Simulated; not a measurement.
# PSbSbSb tetrahedron (Sb3P): single points with varied inputs

Aim: run PSbSbSb tetrahedron (Sb3P) under a spread of inputs, and see what each costs and gives.

Program: an electronic-structure code, Gaussian basis. Level of theory: the settings change from run to run. These are calculated values, not measurements.

1 further run of the same task is left out (set aside as unsound or not needed).

**1. The relaxed structure**

The structure was relaxed beforehand with r2SCAN-D4/def2-SVP. Sb takes a core potential in def2 sets; no spin-orbit term is included.

4 atoms, charge 0, spin multiplicity 1.

Atoms are counted from 1 here; the program's logs count them from 0.

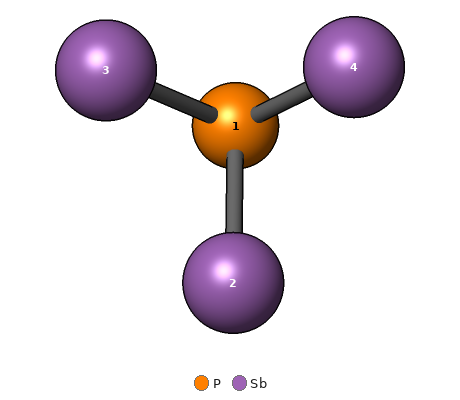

The structure; phosphorus orange, antimony purple; atoms are numbered from 1 in the order of the file.

**2. PBE0/def2-TZVP**

Set apart from the defaults: the search for lower states set to off.

File in.yaml:

```yaml
crystal:
  periodic: [false, false, false]
  atoms:
    - {symbol: P, position_ang: [-1.324533, 0.363027, -0.578683]}
    - {symbol: Sb, position_ang: [-0.299898, -1.047475, 1.308795]}
    - {symbol: Sb, position_ang: [0.736079, 1.450452, 0.504450]}
    - {symbol: Sb, position_ang: [0.888362, -0.766004, -1.234562]}
basis:
  gaussian: {orbitals: def2-TZVP}
hamiltonian: {xc: {name: PBE0}}
scf: {lower_state_search: off}
```

On the command line:

```sh
dft run in.yaml --threads 2 --pin off --events-out ev --progress --plain --max-ram 4352MiB
```

The program printed:

```text
Functional definition: PBE0
  name "PBE0"
  cite "Adamo & Barone, J. Chem. Phys. 110, 6158 (1999) doi:10.1063/1.478522"
  cite "Perdew, Burke & Ernzerhof, Phys. Rev. Lett. 77, 3865 (1996) doi:10.1103/PhysRevLett.77.3865"
  parent pbe
  parameter a = 0.25
  parameter kappa = 0.804
  parameter beta = 0.06672455060314922
  exchange = (1 - a)*pbe_x(kappa = kappa, mu = beta*pi^2/3) + a*exact_x
  correlation = pbe_c(beta = beta)
these checks for a lower state are left out or cut short: stability, starts, cluster_reference, orbital_swaps, neighbouring_geometries, increment
1605 factors; their error is unknown
mean field evaluation 1: about -28900.5661 eV, gradient 2.3e1 eV
mean field evaluation 2: about -28895.2194 eV, gradient 5.1e1 eV
mean field evaluation 4: about -28902.0430 eV, gradient 2.9e0 eV
mean field evaluation 8: about -28902.5765 eV, gradient 2.5e-1 eV
mean field evaluation 16: about -28902.5766 eV, gradient 1.5e-5 eV
mean field -28902.57659847 eV, -1062.1500991237 hartree, gradient 5.8e-6 eV, S^2 0.000000; 0 other end points of the search recorded, 0 dependent functions left out
reference -28902.57662500 eV, -1062.1501000986 hartree; 42, 42 occupied and 145, 145 virtual orbitals, 1605 factors
Total energy: -28902.57662500 eV, -1062.1501000986 hartree
Checks for a lower state left out: stability, starts, cluster_reference, orbital_swaps, neighbouring_geometries, increment
```

Wall time 3.4 s (2 threads of Arm Neoverse V1, shared host).

**3. PBEsol/def2-mTZVP**

Set apart from the defaults: D4 dispersion.

in.yaml, as its differences from that of step 2:

```diff
@@ -8,4 +8,4 @@
 basis:
-  gaussian: {orbitals: def2-TZVP}
-hamiltonian: {xc: {name: PBE0}}
-scf: {lower_state_search: off}
+  gaussian: {orbitals: def2-mTZVP}
+hamiltonian: {xc: {name: PBEsol}, dispersion: d4}
+scf: {omitted_lower_state_checks: [starts]}
```

The command is unchanged.

The program printed:

```text
Functional definition: PBEsol
  name "PBEsol"
  cite "Perdew et al., Phys. Rev. Lett. 100, 136406 (2008) doi:10.1103/PhysRevLett.100.136406"
  cite "Perdew, Burke & Ernzerhof, Phys. Rev. Lett. 77, 3865 (1996) doi:10.1103/PhysRevLett.77.3865"
  parent pbesol
  exchange = pbesol_x
  correlation = pbesol_c
these checks for a lower state are left out or cut short: starts
1337 factors; their error is unknown
mean field evaluation 1: about -28862.7782 eV, gradient 2.5e1 eV
mean field evaluation 2: about -28848.9540 eV, gradient 6.2e1 eV
mean field evaluation 4: about -28864.8119 eV, gradient 3.7e0 eV
mean field evaluation 8: about -28864.8536 eV, gradient 4.2e-2 eV
mean field evaluation 16: about -28864.8374 eV, gradient 1.3e-5 eV
mean field -28864.83739984 eV, -1060.7632091548 hartree, gradient 1.2e-5 eV, S^2 0.000000; 0 other end points of the search recorded, 0 dependent functions left out
reference -28864.83743540 eV, -1060.7632104613 hartree; 42, 42 occupied and 88, 88 virtual orbitals, 1337 factors
Total energy: -28864.93248354 eV, -1060.7667034160 hartree
Checks for a lower state left out: starts
```

Run time: 2.2 s. Hardware: 2 threads of Arm Neoverse V1, shared host.

**4. revPBE0/def2-TZVPD**

Options: D3(BJ) with three-body dispersion.

in.yaml, as its differences from that of step 3:

```diff
@@ -8,4 +8,5 @@
 basis:
-  gaussian: {orbitals: def2-mTZVP}
-hamiltonian: {xc: {name: PBEsol}, dispersion: d4}
+  gaussian: {orbitals: def2-TZVPD}
+hamiltonian: {xc: {name: revPBE0}, dispersion: d3bjatm}
 scf: {omitted_lower_state_checks: [starts]}
+output: {forces: true}
```

The command is unchanged.

The program printed:

```text
Functional definition: revPBE0
  name "revPBE0"
  cite "Zhang & Yang, Phys. Rev. Lett. 80, 890 (1998) doi:10.1103/PhysRevLett.80.890"
  cite "Adamo & Barone, J. Chem. Phys. 110, 6158 (1999) doi:10.1063/1.478522"
  cite "Perdew, Burke & Ernzerhof, Phys. Rev. Lett. 77, 3865 (1996) doi:10.1103/PhysRevLett.77.3865"
  parameter a = 0.25
  parameter kappa = 1.245
  parameter beta = 0.06672455060314922
  exchange = (1 - a)*pbe_x(kappa = kappa, mu = beta*pi^2/3) + a*exact_x
  correlation = pbe_c(beta = beta)
these checks for a lower state are left out or cut short: starts
1741 factors; their error is unknown
mean field evaluation 1: about -28905.4223 eV, gradient 2.3e1 eV
mean field evaluation 2: about -28900.0653 eV, gradient 5.0e1 eV
mean field evaluation 4: about -28906.8883 eV, gradient 2.8e0 eV
mean field evaluation 8: about -28907.4182 eV, gradient 2.5e-1 eV
mean field evaluation 16: about -28907.4183 eV, gradient 8.0e-5 eV
mean field -28907.41832372 eV, -1062.3280292450 hartree, gradient 1.8e-5 eV, S^2 0.000000; 0 other end points of the search recorded, 0 dependent functions left out
the calculation of the forces begins
reference -28907.41835762 eV, -1062.3280304907 hartree; 42, 42 occupied and 169, 169 virtual orbitals, 1741 factors
Total energy: -28907.97474280 eV, -1062.3484772687 hartree
Atom 0 at    -1.324533     0.363027    -0.578683 Å, force     0.591401    -0.162186     0.258502 eV/Å
Atom 1 at    -0.299898    -1.047475     1.308795 Å, force     0.003020     0.304324    -0.387612 eV/Å
Atom 2 at     0.736079     1.450452     0.504450 Å, force    -0.276630    -0.370611    -0.170462 eV/Å
Atom 3 at     0.888362    -0.766004    -1.234562 Å, force    -0.317791     0.228472     0.299573 eV/Å
Dipole moment:     0.202169    -0.055411     0.088328 e Å
Checks for a lower state left out: starts
```

Wall time 11 s (2 threads of Arm Neoverse V1, shared host); peak memory 0.78 GiB.

Largest force 0.665 eV/Å, dipole 1.09 D.

**5. The runs in one table**

```
             level  charge  multiplicity  geometry  functions  energy (eV)   time
    PBE0/def2-TZVP       0             1   relaxed        187   -28902.577  3.4 s
 PBEsol/def2-mTZVP       0             1   relaxed        130   -28864.932  2.2 s
revPBE0/def2-TZVPD       0             1   relaxed        211   -28907.975   11 s
```

**6. What came out**

```
                                         quantity                     value
                                             runs                         3
                                         quickest  PBEsol/def2-mTZVP, 2.2 s
                                          slowest  revPBE0/def2-TZVPD, 11 s
spread of total energies, same state and geometry                   43.0 eV
```

What this shows: Run time spans a factor of 5, from PBEsol/def2-mTZVP to revPBE0/def2-TZVPD. The jobs differ in tasks and options as well as level. The totals spread over 43 eV; they can't be compared across methods or bases. At the r2SCAN-D4/def2-SVP geometry and in the same state, runs without warnings or point charges leave forces up to 0.67 eV/Å (revPBE0/def2-TZVPD).
